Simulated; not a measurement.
# Vibrational spectrum of crystalline LiBr

LiBr (space group Fm3̄m, No. 225), with a = 5.310 Å. Frequencies computed with LDA from force constants that density-functional perturbation theory gave on 4 × 4 × 4 wavevectors (a plane-wave cutoff of 420 eV and 8 × 8 × 8 k-points), at the computed lattice constants. Acoustic and optical branches have colours of their own. The density of states is smoothed a little.

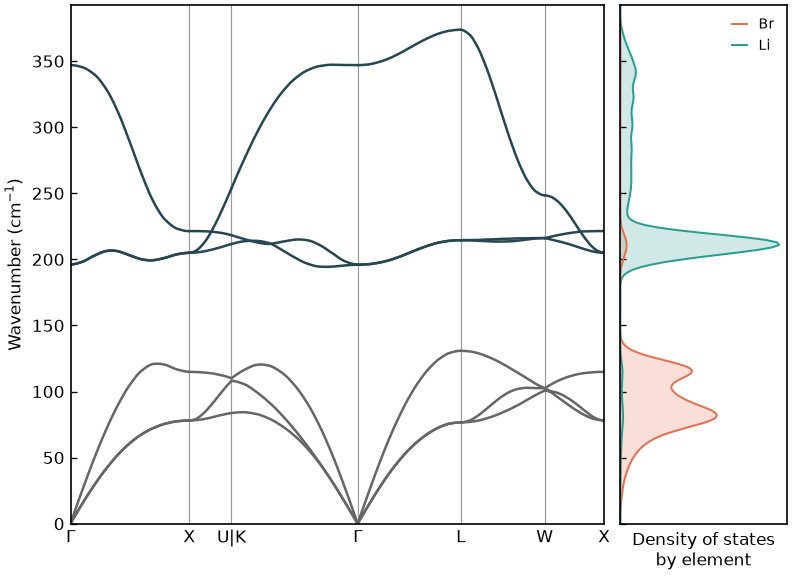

**What is the widest gap in the spectrum on these lines?** It runs from 131 to 194 cm⁻¹, with three branches below it.

**Which of the acoustic branches coincide along a line from Γ?** Along Γ–X, for example, the two lowest branches coincide: they are the transverse acoustic pair, which reaches 78.1 cm⁻¹ at X.

**How many atoms does the primitive cell hold, judging by the number of branches?** Two: there are 6 branches, three for each atom.

**What do the slopes of the acoustic branches at Γ tell?** The slopes of the acoustic branches next to Γ give speeds of sound towards X of 2.4 km/s for the two transverse waves and 4.1 km/s for the longitudinal one.

Br has most of the kinetic energy under the gap (about 95 %), Li over it (about 95 %). Close to Γ the long-range electric field of the longitudinal optical vibrations matters: towards X the highest mode starts at 347 cm⁻¹, while without that field no zone-centre mode would lie above 196 cm⁻¹.

Measured cost: 2.6 min on 4 threads of Arm Neoverse N1, overloaded host (DFPT phonons, LDA, LiBr, 2 atoms, k-mesh 8×8×8, cutoff 420 eV, q-mesh 4×4×4).
